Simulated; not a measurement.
# I on the N site in GaN: how the atoms around it move

I on the N site in GaN, a crystal with space group P6₃mc: neutral, in a supercell of 72 atoms. The atoms were relaxed with r²SCAN.

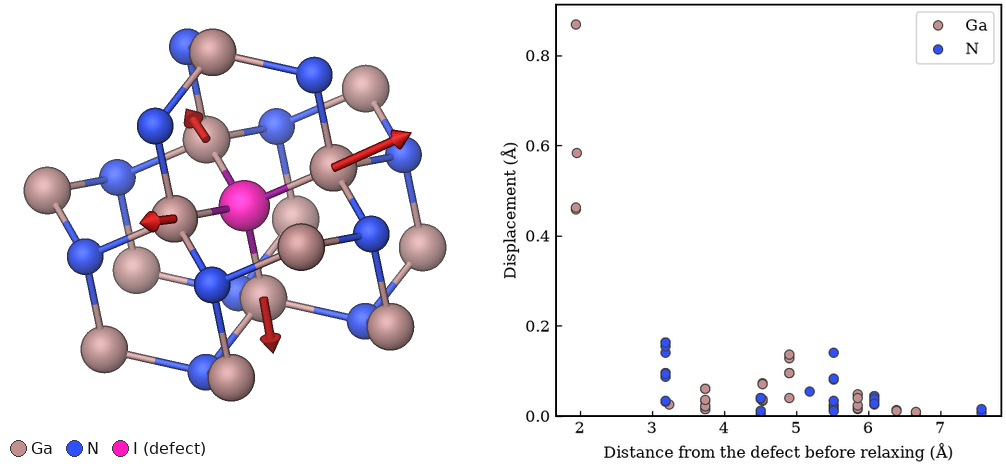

Left: the surroundings of the defect before relaxing, with arrows 2 times as long as the displacements. Right: how far each other atom moves.

The nearest neighbours of the I atom are four Ga. Their distance from it grows from 1.95 to 2.55 Å on average. They don't all do so alike: afterwards they lie between 2.49 and 2.67 Å away. I itself leaves the site's centre by 0.16 Å. The largest displacement of another atom is 0.87 Å; beyond 4.8 Å, half the shortest distance between a defect and its periodic image, no atom moves by more than 0.15 Å.

The run (relaxation of atoms, r2SCAN, Ga36IN35, 72 atoms, k-mesh 1×1×1, cutoff 500 eV) took 7.2 min on 4 threads of Arm Neoverse V1, shared host.
